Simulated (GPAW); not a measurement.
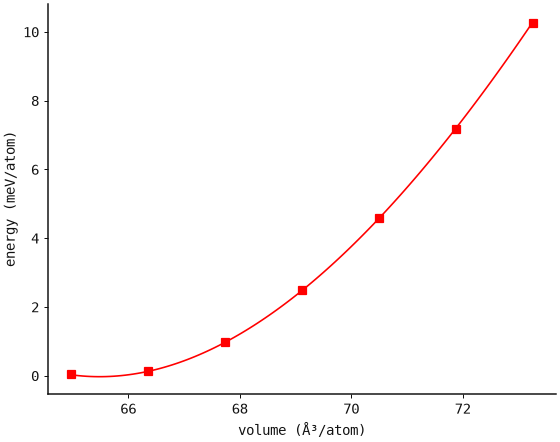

Plotted: energy against volume for CsEu, space group P-6m2 (No. 187).

Structure:
```xyz
2
Lattice="4.4644 0.0000 0.0000 -2.2322 3.8663 0.0000 0.0000 0.0000 8.0086" Properties=species:S:1:pos:R:3 pbc="T T T"
Eu    2.2322    1.2888    0.0000
Cs    0.0000    0.0000    4.0043
```

How it was computed, with GPAW 26.7.0: PAW DFT in plane waves, on a grid or in atomic orbitals, collinear spins; energies at scaled volumes of the given cell, shape and fractions fixed, counted from the fit's minimum, third-order Birch-Murnaghan fit. Level: PBE, collinear spin.

- k mesh: 7×7×4
- occupations: Fermi–Dirac
- smearing width: 0.05 eV
- potentials: GPAW PAW data sets (gpaw data 1.2.1)
- wave cutoff: 800 eV
- program settings: basis pw

From this curve and the settings, what does the calculation give for the pressure and cell moment at the same points?

The pressure falls from 0.02 GPa at volume 64.97 Å³/atom to −0.40 GPa at 73.26 Å³/atom, and changes sign near 65.2 Å³/atom. The cell moment falls from 7.82 μB at volume 64.97 Å³/atom to 7.56 μB at 73.26 Å³/atom.

```
volume (Å³/atom)  pressure (GPa)  cell moment (μB)
           64.97            0.02              7.82
           66.35           -0.08              7.80
           67.74           -0.16              7.76
           69.12           -0.23              7.71
           70.50           -0.29              7.66
           71.88           -0.35              7.61
           73.26           -0.40              7.56
```

Note: compensation charges of f shells cut short; shape and atomic fractions are frozen while scaling, which makes layered, chain and framework solids too stiff.

Run time: the PBE equation of state behind this (2 atoms in its input) took 26 min on one thread of AMD EPYC 7B13 (Zen 3). The host was shared with other jobs, which can slow a run.
